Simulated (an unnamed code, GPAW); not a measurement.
## Accuracy in the optics of Pb2SO (model structure)

Aim: to see which settings the spectrum of Pb2SO (model structure) depends on. The structure is a model built here, which may or may not match a known phase. It was built so: 1 of the 2 S atoms of the cell replaced by O in the Cmcm structure of PbS. The cell is first relaxed with the unnamed code.

Program: GPAW 26.7.0. Level of theory: DFT, LDA, plane-wave PAW (GPAW data sets), scalar-relativistic, RPA, optical limit. Results are calculated unless marked as measured.

## Step 1: The starting structure

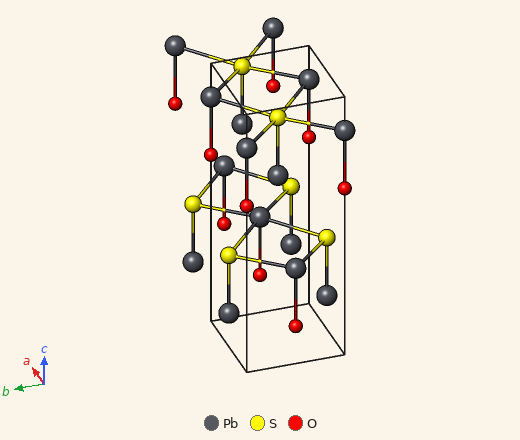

The starting structure, seen from a free direction (lead dark grey, sulfur yellow, oxygen red). 2×1×1 cells are drawn. This picture shows the conventional cell, with its axes. Some periodic images of atoms are drawn too.

## Step 2: Relaxation

Spectra hang on bond lengths, so the cell is first brought to its minimum.

This step: DFT, LDA, plane-wave PAW, default files, scalar-relativistic, relaxation (unnamed code).

The input, input.yaml:

```yaml
crystal:
  lattice:
    - [1.93452174, -5.57238348, 0.0]
    - [1.93452174, 5.57238348, 0.0]
    - [0.0, 0.0, 3.98010946]
  atoms:
    - { symbol: Pb, position: [0.13056335, 0.86943665, 0.25] }
    - { symbol: Pb, position: [0.86943665, 0.13056335, 0.75] }
    - { symbol: S, position: [0.64520291, 0.35479709, 0.75] }
    - { symbol: O, position: [0.35479709, 0.64520291, 0.25] }
kpoints:
  mp_grid: { grid: [6, 6, 6] }
scf:
  occupations: { method: fermi_dirac, width: 0.05 }
hamiltonian:
  xc: lda
output:
  forces: true
  stress: true
  write_density: true
  write_potential: true
  elf: true
  volumetric_format: npy
relax:
  f_tol: 0.02
  max_steps: 50
  cell: {}
```

Launch:

```bash
> dft run input.yaml --threads 1 --pin off --max-ram 4096MiB --backend cpu --events-out ev --progress --plain --runs-dir out
```

Numbers of over 12 decimals in the logs are rounded to 6 here.

Log:

```text
Engine: dft, aarch64-unknown-linux-gnu
Pseudopotentials: kind: paw
Pseudopotential: Pb, paw, valence charge 14, recommended cutoff 420 eV (normal), Pb.paw
Pseudopotential: S, paw, valence charge 6, recommended cutoff 420 eV (normal), S.paw
Pseudopotential: O, paw, valence charge 6, recommended cutoff 420 eV (normal), O.paw
Functional definition: SPW92
  exchange = slater_x
  correlation = pw_c
[...]
cell:  # Å, volume = 84.0447 Å³
    - [1.930633, -5.488433, 0.0]
    - [1.930633, 5.488433, 0.0]
    - [0.0, 0.0, 3.965812]
  atoms:
    - { symbol: Pb, position: [0.141133, 0.858867, 0.25] }
    - { symbol: Pb, position: [0.880321, 0.119679, 0.750000] }
    - { symbol: S, position: [0.636991, 0.363009, 0.750000] }
    - { symbol: O, position: [0.341555, 0.658445, 0.25] }
[key lines of the parts left out:]
SCF converged after 8 iterations
Free energy (F): -24629.300795 eV
Fermi energy:    9.682712 eV
P = ⅓ Tr σ = -0.0029 GPa (-0.029 kbar)
```

Wall time 94 s (1 thread of Arm Neoverse V2, shared host); peak memory 0.37 GiB.

Step by step:

```csv
step,energy less that of the first step (eV),largest force component (eV/Å),pressure (GPa),volume (Å³)
1,0.0000,1.1975,-1.31,85.81
2,-0.2591,0.3099,0.48,83.39
3,-0.2374,0.9032,1.80,84.24
4,-0.2759,0.0453,-0.16,84.52
5,-0.2777,0.0280,0.12,84.02
6,-0.2777,0.0200,-0.02,84.18
7,-0.2778,0.0013,0.00,84.12
8*,-0.2759,0.0013,-0.04,84.12
9,-0.2760,0.0003,0.00,84.04
10*,-0.2759,0.0003,0.00,84.04
```

Relaxation steps marked * repeat the geometry before them on a plane-wave basis chosen anew for their cell, so energy and pressure can jump there. Relaxation step 3 was tried and not accepted.

The run keeps the 4 symmetry operations that it works with, so distortions that break them were not tested.

```csv
"conventional cell, symmetrised",before,after,change
a (Å),3.980,3.966,-0.4 %
b (Å),3.869,3.861,-0.2 %
c (Å),11.145,10.977,-1.5 %
volume (Å³/atom),21.45,21.01,-2.1 %
```

The atoms that moved most (Å, as changes of fractional coordinates times the final cell):

```csv
atom,dx,dy,dz,length
O4,0.000,0.145,0.000,0.145
Pb2,0.000,-0.119,0.000,0.119
Pb1,0.000,-0.116,0.000,0.116
S3,0.000,0.090,0.000,0.090
```

The relaxed structure:

```xyz
4
Lattice="1.9306 -5.4884 0.0000 1.9306 5.4884 0.0000 0.0000 0.0000 3.9658" Properties=species:S:1:pos:R:3 pbc="T T T"
Pb    1.9306    3.9392    0.9915
Pb    1.9306   -4.1747    2.9744
S     1.9306   -1.5037    2.9744
O     1.9306    1.7392    0.9915
```

The relaxation ends with a largest force component of 3.0e-4 eV/Å and a pressure of 0.00 GPa.

## Step 3: Ground state

First the ground state: is it a metal or has it a gap?

This step: DFT, LDA, plane-wave PAW (GPAW data sets), scalar-relativistic, ground state (GPAW 26.7.0).

The input, gs.py:

```python
from ase import Atoms
from ase.dft.bandgap import bandgap
from gpaw import GPAW, PW, FermiDirac

atoms = Atoms(['Pb', 'Pb', 'S', 'O'],
              cell=[[1.93063272, -5.48843336, 0.00000000],
                    [1.93063272, 5.48843336, 0.00000000],
                    [0.00000000, 0.00000000, 3.96581250]],
              scaled_positions=[[0.14113275, 0.85886725, 0.25000000],
                                [0.88032124, 0.11967876, 0.75000000],
                                [0.63699059, 0.36300941, 0.75000000],
                                [0.34155542, 0.65844458, 0.25000000]],
              pbc=[True, True, True])
atoms.calc = GPAW(mode=PW(450), xc='LDA', kpts={'size': (6, 6, 6), 'gamma': True},
                  occupations=FermiDirac(0.05), maxiter=150, txt='gs.txt')
print('energy (eV)', atoms.get_potential_energy())
print('Fermi level (eV)', atoms.calc.get_fermi_level())
print('valence electrons', atoms.calc.get_number_of_electrons())
print('gap (eV)', bandgap(atoms.calc, output=None)[0])
print('direct gap (eV)', bandgap(atoms.calc, direct=True, output=None)[0])
atoms.calc.write('gs.gpw')
```

Launch:

```bash
> OMP_NUM_THREADS=1 python gs.py
```

Log:

```text
__  _  _
 | _ |_)|_||  |
 |__||  | ||/\| - 26.7.0

Versions:
  Python: 3.12.14
  ASE:    3.29.0
  Numpy:  2.5.5
  Scipy:  1.18.1
  Libxc:  7.0.0

Input parameters:
  mode=PW(ecut=450.000000),
  kpts=MonkhorstPack(size=(6, 6, 6), gamma=True),
  maxiter=150,
  occupations=Occupations(name='fermi-dirac', width=0.05, fixmagmom=False),
  xc=XC(name='LDA')

Diagonalizing LCAO Hamiltonian
Converting LCAO to pw mode

[...]
| band index |      eig [eV] | occ [0-2] |
|          0 |       -11.001 |     2.000 |
|        ... |               |           |
|         12 |        -0.968 |     2.000 |
|         13 |         0.641 |     2.000 |
[...]
|         24 |        13.602 |     0.000 |
|         25 |        13.744 |     0.000 |

No gap
No difference between direct/indirect transitions

--- standard output ---
energy (eV) -21.062392
Fermi level (eV) 6.952436
valence electrons 40.0
gap (eV) 0.0
direct gap (eV) 0.0
[key lines of the parts left out:]
Converged in 10 steps
Free energy:     -21.063352
dipole moment: (0.000007, -4.673860, 1.286129)  # |e|*Ang
```

Read-outs, printed or worked out from the files:

| Item | Value |
| --- | --- |
| energy | -21.06 eV |
| Fermi energy | 6.952 eV |
| electrons | 40 |

There are states at the Fermi level within the smearing, so the occupations stay smeared and the carriers get a Drude term.

## Step 4: Bands for the response

At the fixed density, many empty bands are solved on the mesh of the response, since the spectrum sums over them.

This step: DFT, LDA, plane-wave PAW (GPAW data sets), scalar-relativistic, bands at fixed density (GPAW 26.7.0).

The input, nscf.py:

```python
from ase.dft.bandgap import bandgap
from gpaw import GPAW, FermiDirac

calc = GPAW('gs.gpw').fixed_density(kpts={'size': (10, 10, 8), 'gamma': True}, nbands=67, convergence={'bands': 61},
                                    occupations=FermiDirac(0.05), txt='nscf.txt')
print('gap (eV)', bandgap(calc, output=None)[0])
print('direct gap (eV)', bandgap(calc, direct=True, output=None)[0])
print('top band over the Fermi level (eV)', min(calc.get_eigenvalues(kpt=k)[60] for k in range(len(calc.get_ibz_k_points()))) - calc.get_fermi_level())
calc.write('full.gpw', mode='all')
```

Launch:

```bash
> OMP_NUM_THREADS=1 python nscf.py
```

Log:

```text
Diagonalizing LCAO Hamiltonian
Converting LCAO to pw mode
convergence criteria:
- Maximum integral of absolute [eigenst]ate change: 4e-08 eV^2 / valence electron
maximum number of iterations: 150

SCF iterations
|iter     |      energy | eigst |  dens |
|iter:   1||             | +3.45 |       |
|iter:   2||             | +2.27 |       |
|iter:   3||             | +1.25 |       |
[...]
|iter:  15||             | -6.69 |       |
|iter:  16||             | -7.15 |       |
|iter:  17||             | -7.55c|       |
SCF steps: 17
  __  _  _
 | _ |_)|_||  |
 |__||  | ||/\| - 26.7.0

Versions:
  Python: 3.12.14
  ASE:    3.29.0
  Numpy:  2.5.5
  Scipy:  1.18.1
  Libxc:  7.0.0

Input parameters:
  mode=PW(ecut=450.000000),
  convergence={'bands': 61},
  gpts=array([30, 30, 20]),
  kpts=MonkhorstPack(size=(10, 10, 8), gamma=True),
  maxiter=150,
  nbands=67,
  occupations=Occupations(name='fermi-dirac', width=0.05, fixmagmom=False),
  parallel={},
  xc=XC(name='LDA')

--- standard output ---
gap (eV) 0.0
direct gap (eV) 0.0
top band over the Fermi level (eV) 28.110300
```

## Step 5: Dielectric function, RPA

Transitions between filled and empty bands, summed over the zone, give the optical response, so mesh, band count and broadening shape it.

The induced potential is part of this response.

This step: DFT, LDA, plane-wave PAW (GPAW data sets), scalar-relativistic, RPA, optical limit (GPAW 26.7.0).

The input, df.py:

```python
from gpaw.response.df import DielectricFunction

df = DielectricFunction('full.gpw', frequencies={'type': 'nonlinear', 'domega0': 0.03, 'omega2': 8},
                        ecut=50,
                        eta=0.2,
                        nbands=61,
                        rate=0.1,
                        txt='df.txt')
for direction in ['x', 'y', 'z']:
    df.get_dielectric_function(xc='RPA', direction=direction, filename=f'df_{direction}.csv')
```

Launch:

```bash
> OMP_NUM_THREADS=1 python df.py
```

Log:

```text
Using integrator: PointIntegrator
NonLinearFrequencyDescriptor(from 0.000 to 49.084 eV, 463 points)
Nonperiodic BCs:  [False False False]
Using integrator: PointIntegrator
NonLinearFrequencyDescriptor(from 0.000 to 49.084 eV, 463 points)
Nonperiodic BCs:  [False False False]
Using integrator: PointIntegrator

Calculating chi0 body with:
    Ground state adapter containing:
    Number of spins: 1
    Number of kpoints: 800
    Number of irreducible kpoints: 227
    Number of completely occupied states: 19
    Number of partially occupied states: 21

[...]
Integral kind: spectral function wings

Calculating drude chi0 with:
    Number of frequency points:463
    Plasma frequency decay rate: 0.1 eV

    Ground state adapter containing:
    Number of spins: 1
    Number of kpoints: 800
    Number of irreducible kpoints: 227
    Number of completely occupied states: 19
    Number of partially occupied states: 21

Symmetries of q_c:
    Direct symmetries (Uq -> q): 2
    Indirect symmetries (TUq -> q): 2
In total 4 allowed symmetries.

227 groups of equivalent kpoints. 71.625% reduction.

Integral kind: intraband
Plasma frequency:
[[0.93+0.j 0.  -0.j 0.  +0.j]
 [0.  -0.j 0.88+0.j 0.  -0.j]
 [0.  +0.j 0.  -0.j 0.55+0.j]]
```

Read-outs, printed or worked out from the files:

| Property | Result |
| --- | --- |
| centre of weight of the strongest loss peak in the window | 15.75 eV |

The Im ε has structure finer than the step of the table below, so its rows give means over 2 eV, whole bins alone (the curve runs from 0.305 to 25.0 eV). Peaks (eV: height): E ∥ x 1.3: 11.9, 2.7: 18.2; E ∥ y 2.9: 14.9; E ∥ z 2.7: 26.2.

Sum at mesh points, not converged in k. Table of Im ε by photon energy; means over each step:

```csv
photon energy (eV),E ∥ x,E ∥ y,E ∥ z
2,12.8,7.31,15.3
4,11.7,11.2,10.6
6,5.16,5.53,5.09
8,2.39,2.84,2.53
10,1.98,2.29,1.83
12,1.34,1.55,1.28
14,0.883,0.907,0.893
16,0.478,0.612,0.479
18,0.512,0.577,0.501
20,0.579,0.646,0.603
22,0.607,0.524,0.583
```

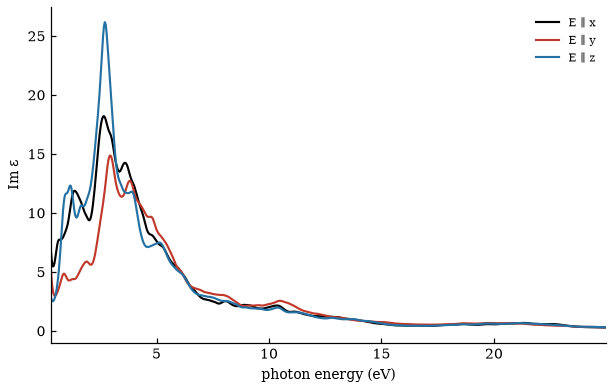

Im ε against photon energy.

## Step 6: Carrier damping, 0.4 eV

The Drude term's damping is changed.

df.py, as its differences from that of step 5:

```diff
@@ -6,5 +6,5 @@
                         nbands=61,
-                        rate=0.1,
+                        rate=0.4,
                         txt='df.txt')
-for direction in ['x', 'y', 'z']:
+for direction in ['x']:
     df.get_dielectric_function(xc='RPA', direction=direction, filename=f'df_{direction}.csv')
```

Launch:

```bash
> OMP_NUM_THREADS=1 python df.py
```

Log:

```text
Using integrator: PointIntegrator
NonLinearFrequencyDescriptor(from 0.000 to 49.084 eV, 463 points)
Nonperiodic BCs:  [False False False]
Using integrator: PointIntegrator
NonLinearFrequencyDescriptor(from 0.000 to 49.084 eV, 463 points)
Nonperiodic BCs:  [False False False]
Using integrator: PointIntegrator

Calculating chi0 body with:
    Ground state adapter containing:
    Number of spins: 1
    Number of kpoints: 800
    Number of irreducible kpoints: 227
    Number of completely occupied states: 19
    Number of partially occupied states: 21

[...]
Integral kind: spectral function wings

Calculating drude chi0 with:
    Number of frequency points:463
    Plasma frequency decay rate: 0.4 eV

    Ground state adapter containing:
    Number of spins: 1
    Number of kpoints: 800
    Number of irreducible kpoints: 227
    Number of completely occupied states: 19
    Number of partially occupied states: 21

Symmetries of q_c:
    Direct symmetries (Uq -> q): 2
    Indirect symmetries (TUq -> q): 2
In total 4 allowed symmetries.

227 groups of equivalent kpoints. 71.625% reduction.

Integral kind: intraband
Plasma frequency:
[[0.93+0.j 0.  -0.j 0.  +0.j]
 [0.  -0.j 0.88+0.j 0.  -0.j]
 [0.  +0.j 0.  -0.j 0.55+0.j]]
```

The runs together. Im ε against photon energy; read off at these points:

```csv
photon energy (eV),base run,"carrier damping, 0.4 eV"
1.3,11.8,11.9
2.0,9.39,9.45
2.7,18.1,18.1
4.0,12.3,12.3
6.0,5.25,5.25
8.0,2.50,2.50
10.0,2.02,2.02
12.0,1.26,1.26
14.0,0.903,0.903
16.0,0.452,0.452
18.0,0.523,0.523
20.0,0.566,0.566
22.0,0.586,0.586
24.0,0.328,0.328
```

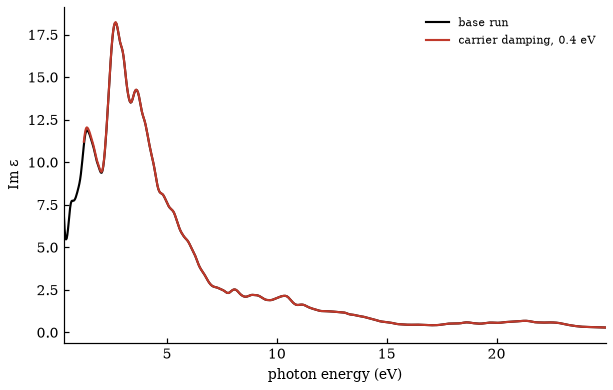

Im ε against photon energy.

The centre of weight of the strongest loss peak stays at 15.8 eV.

## Step 7: One more variant

In this try the input is made faulty on purpose, to show what that does.

df.py, as its differences from that of step 6:

```diff
@@ -6,3 +6,4 @@
                         nbands=61,
-                        rate=0.4,
+                        rate=0.1,
+                        intraband=False,
                         txt='df.txt')
```

Launch:

```bash
> OMP_NUM_THREADS=1 python df.py
```

Log:

```text
Using integrator: PointIntegrator
NonLinearFrequencyDescriptor(from 0.000 to 49.084 eV, 463 points)
Nonperiodic BCs:  [False False False]
Using integrator: PointIntegrator
NonLinearFrequencyDescriptor(from 0.000 to 49.084 eV, 463 points)
Nonperiodic BCs:  [False False False]

Calculating chi0 body with:
    Ground state adapter containing:
    Number of spins: 1
    Number of kpoints: 800
    Number of irreducible kpoints: 227
    Number of completely occupied states: 19
    Number of partially occupied states: 21

    Linear response parametrization:
    q_c: [0.0, 0.0, 0.0]
    Number of frequency points: 463
    Planewave cutoff: 50.0
    Number of bands: 61
    Number of planewaves: 69
    Broadening (eta): 0.2

Integrating chi0 body.

Symmetries of q_c:
    Direct symmetries (Uq -> q): 2
    Indirect symmetries (TUq -> q): 2
In total 4 allowed symmetries.

227 groups of equivalent kpoints. 71.625% reduction.

Integral kind: spectral function

Calculating chi0 optical extensions with:
    Ground state adapter containing:
    Number of spins: 1
    Number of kpoints: 800
    Number of irreducible kpoints: 227
    Number of completely occupied states: 19
    Number of partially occupied states: 21

    Linear response parametrization:
    Number of frequency points: 463
    Planewave cutoff: 50.0
    Number of bands: 61
    Number of planewaves: 69
    Broadening (eta): 0.2
Integrating chi0 head and wings.

Symmetries of q_c:
    Direct symmetries (Uq -> q): 2
    Indirect symmetries (TUq -> q): 2
In total 4 allowed symmetries.

227 groups of equivalent kpoints. 71.625% reduction.

Integral kind: spectral function wings
```

The run finished. A setting was moved off its sound value on purpose, so it serves as a test and not as the result.

The fault put into the input: the carriers' term left out of a metal.

The base run's input doesn't have this fault.

The centre of weight of the strongest loss peak hardly moves (15.75 to 15.74 eV).

The runs together. Table of Im ε by photon energy; read off at these points:

```csv
photon energy (eV),sound run,this run
1.3,11.8,11.7
2.0,9.39,9.37
2.7,18.1,18.1
4.0,12.3,12.3
6.0,5.25,5.25
8.0,2.50,2.50
10.0,2.02,2.02
12.0,1.26,1.26
14.0,0.903,0.903
16.0,0.452,0.452
18.0,0.523,0.523
20.0,0.566,0.566
22.0,0.586,0.586
24.0,0.328,0.328
```

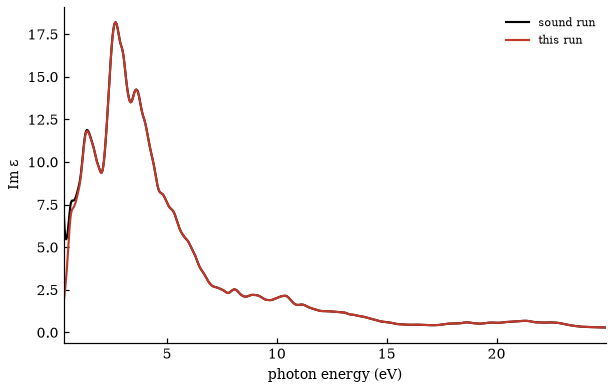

Im ε, plotted against photon energy.

## Step 8: Broadening, 0.5 eV

The broadening is typed; it stands in for lifetimes and for the finite mesh, and it sets peak heights.

df.py, as its differences from that of step 7:

```diff
@@ -4,6 +4,5 @@
                         ecut=50,
-                        eta=0.2,
+                        eta=0.5,
                         nbands=61,
                         rate=0.1,
-                        intraband=False,
                         txt='df.txt')
```

Launch:

```bash
> OMP_NUM_THREADS=1 python df.py
```

Log:

```text
Using integrator: PointIntegrator
NonLinearFrequencyDescriptor(from 0.000 to 49.084 eV, 463 points)
Nonperiodic BCs:  [False False False]
Using integrator: PointIntegrator
NonLinearFrequencyDescriptor(from 0.000 to 49.084 eV, 463 points)
Nonperiodic BCs:  [False False False]
Using integrator: PointIntegrator

Calculating chi0 body with:
    Ground state adapter containing:
    Number of spins: 1
    Number of kpoints: 800
    Number of irreducible kpoints: 227
    Number of completely occupied states: 19
    Number of partially occupied states: 21

[...]
Integral kind: spectral function wings

Calculating drude chi0 with:
    Number of frequency points:463
    Plasma frequency decay rate: 0.1 eV

    Ground state adapter containing:
    Number of spins: 1
    Number of kpoints: 800
    Number of irreducible kpoints: 227
    Number of completely occupied states: 19
    Number of partially occupied states: 21

Symmetries of q_c:
    Direct symmetries (Uq -> q): 2
    Indirect symmetries (TUq -> q): 2
In total 4 allowed symmetries.

227 groups of equivalent kpoints. 71.625% reduction.

Integral kind: intraband
Plasma frequency:
[[0.93+0.j 0.  -0.j 0.  +0.j]
 [0.  -0.j 0.88+0.j 0.  -0.j]
 [0.  +0.j 0.  -0.j 0.55+0.j]]
```

The runs together. Table of Im ε by photon energy; read off at these points:

```csv
photon energy (eV),base run,"broadening, 0.5 eV"
1.3,11.8,8.90
2.0,9.39,10.2
2.7,18.1,13.8
2.8,17.5,13.9
4.0,12.3,11.0
6.0,5.25,5.13
8.0,2.50,2.53
10.0,2.02,2.01
12.0,1.26,1.34
14.0,0.903,0.917
16.0,0.452,0.523
18.0,0.523,0.538
20.0,0.566,0.579
22.0,0.586,0.581
24.0,0.328,0.359
```

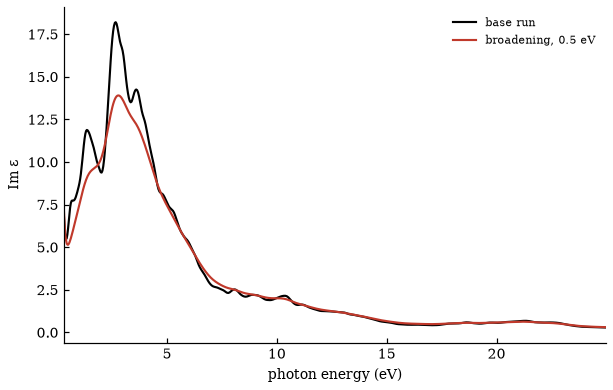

Im ε, plotted against photon energy.

(Continued in part 2 of 2.)

[Machine, clock and banner lines and Python warnings are left out of the logs.]

[Logs are printed without paths, hosts, clocks, repeated set-up lines and the standing remarks that a program may print on its own settings, such as how far it seeks lower states.]

[Hosts, paths, dates, database ids (printed as entryN), source tags and the programs' standing remarks are cut or masked in the printed files.]
